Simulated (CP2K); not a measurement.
# PBE/cc-pVTZ run of SiS (SMILES [Si-]#[S+])

Wanted: the energy of SiS. 

Program for the calculation: CP2K 2026.2.

11 further runs of the same task are left out: 11 that didn't finish.

**The experiment to reproduce.**

NIST CCCBDB quotes, for the gas: dipole moment 1.73 D.

How close the calculation comes is told below.

## (1) The molecule

SiS has 2 atoms, charge 0, and is taken as a singlet. As SMILES, `[Si-]#[S+]`. Geometry: the measured bond length.

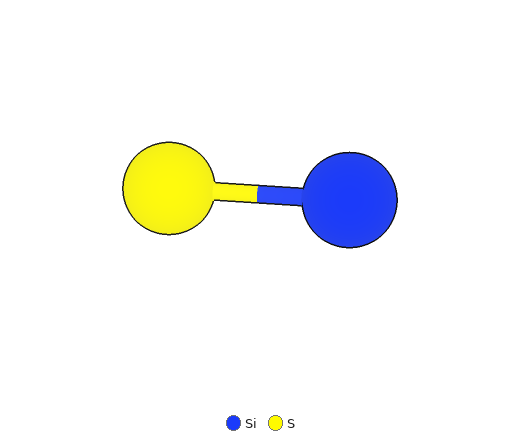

The structure, seen from a chosen angle (silicon blue, sulfur yellow).

## (2) A single-point energy at PBE/cc-pVTZ

File molecule.inp:

```
&GLOBAL
   PROJECT_NAME molecule
   RUN_TYPE ENERGY
   PRINT_LEVEL MEDIUM
&END GLOBAL
&FORCE_EVAL
   METHOD Quickstep
   &DFT
      BASIS_SET_FILE_NAME ./cc_pvtz.basis
      POTENTIAL_FILE_NAME POTENTIAL
      CHARGE 0
      MULTIPLICITY 1
      &QS
         METHOD GAPW
         EPS_DEFAULT 1.0E-10
      &END QS
      ! real-space grids
      &MGRID
         CUTOFF 280
         REL_CUTOFF 50
         NGRIDS 4
      &END MGRID
      ! isolated system
      &POISSON
         PERIODIC NONE
         POISSON_SOLVER MULTIPOLE
      &END POISSON
      ! self-consistent field
      &SCF
         SCF_GUESS ATOMIC
         EPS_SCF 1.0E-06
         MAX_SCF 40
         &OT ON
            MINIMIZER DIIS
            PRECONDITIONER FULL_ALL
         &END OT
         &OUTER_SCF
            EPS_SCF 1.0E-06
            MAX_SCF 8
         &END OUTER_SCF
      &END SCF
      &XC
         &XC_FUNCTIONAL
            &GGA_X_PBE
            &END GGA_X_PBE
            &GGA_C_PBE
            &END GGA_C_PBE
         &END XC_FUNCTIONAL
      &END XC
      ! extra output
      &PRINT
         &MOMENTS
            PERIODIC F
            REFERENCE COM
            MAX_MOMENT 1
         &END MOMENTS
         &MO_CUBES
            NLUMO 5
            NHOMO -1
            WRITE_CUBE F
         &END MO_CUBES
         &LOWDIN ON
         &END LOWDIN
         &HIRSHFELD OFF
         &END HIRSHFELD
         &MO_MOLDEN ON
            NDIGITS 8
            NLUMO 5
         &END MO_MOLDEN
      &END PRINT
   &END DFT
   &SUBSYS
      ! vacuum box
      &CELL
         ABC [angstrom] 7 7 8.9
         PERIODIC NONE
      &END CELL
      &COORD
         Si     0.000000     0.000000     0.000000
         S      0.000000     0.000000     1.929321
      &END COORD
      &TOPOLOGY
         &CENTER_COORDINATES
         &END CENTER_COORDINATES
      &END TOPOLOGY
      &KIND Si
         BASIS_SET cc-pVTZ
         POTENTIAL ALL
         LEBEDEV_GRID 194
         RADIAL_GRID 100
      &END KIND
      &KIND S
         BASIS_SET cc-pVTZ
         POTENTIAL ALL
         LEBEDEV_GRID 194
         RADIAL_GRID 100
      &END KIND
   &END SUBSYS
&END FORCE_EVAL
```

Run with:

```sh
$ OMP_NUM_THREADS=1 cp2k.psmp -i molecule.inp > molecule.out 2>&1
```

What it wrote:

```text
CP2K| version string:                                       CP2K version 2026.2
[...]
 GLOBAL| Method name                                                        CP2K
[...]
 GLOBAL| Run type                                                         ENERGY
[...]
 DFT| Spin restricted Kohn-Sham (RKS) calculation                            RKS
 DFT| Multiplicity                                                             1
[...]
 DFT| Charge                                                                   0
[...]
 FUNCTIONAL| GGA_X_PBE:
[...]
 FUNCTIONAL| GGA_C_PBE:
[...]
 QS| Method:                                                                GAPW
[...]
 QS| Density cutoff [a.u.]:                                                140.0
[...]
 QS| Relative density cutoff [a.u.]:                                        25.0
[...]
                             - Atoms:                                          2
[...]
                             - Spherical basis functions:                     68
[...]
 Number of electrons:                                                         30
[...]
     1 OT DIIS     0.15E+00    0.6     0.50627258      -656.8347334272 -6.57E+02
[...]
    22 OT DIIS     0.15E+00    0.6     0.00000044      -687.4058513209 -5.09E-11
  *** SCF run converged in    22 steps ***
[...]
  Overlap energy of the core charge distribution:               0.00000012594340
  Self energy of the core charge distribution:               -297.60389937356763
  Core Hamiltonian energy:                                   -390.27185489265423
  Hartree energy:                                              45.05854207813682
  Exchange-correlation energy:                                 -7.61756264257769
[...]
 WARNING : did not converge in ot_eigensolver
 number of iterations          299  exceeded maximum
 current gradient / target gradient   7.1700666171572801E-005  /    1.0000000000000001E-005
[...]
                     Mulliken Population Analysis
 #  Atom  Element  Kind  Atomic population                           Net charge
       1     Si       1         13.831848                              0.168152
       2     S        2         16.168152                             -0.168152
 # Total charge                             30.000000                  0.000000
[...]
  Dipole moment [Debye]
    X= -0.3627957E-05 Y=  0.3415656E-06 Z= -0.1464272E+01  Total=      1.4642715
[...]
 WARNING : did not converge in ot_eigensolver
 number of iterations          299  exceeded maximum
 current gradient / target gradient   7.1700641411529217E-005  /    1.0000000000000001E-005
[...]
 HOMO - LUMO gap [eV] :    3.813293
 ENERGY| Total FORCE_EVAL ( QS ) energy [hartree]           -687.405851320881538
[...]
```

Wall time 42 s (1 thread of Arm Neoverse V1, shared host); peak memory 0.32 GiB.

## (3) Results

At PBE/cc-pVTZ:

| quantity | value |
| --- | --- |
| total energy | -687.40585 Eh |
| dipole moment | 1.46 D |
| HOMO energy | -6.75 eV |
| LUMO energy | -2.94 eV |
| HOMO–LUMO gap | 3.81 eV |

In words: The measured dipole moment is 1.73 D (NIST CCCBDB); the computed value is 0.27 D (15 %) too low.
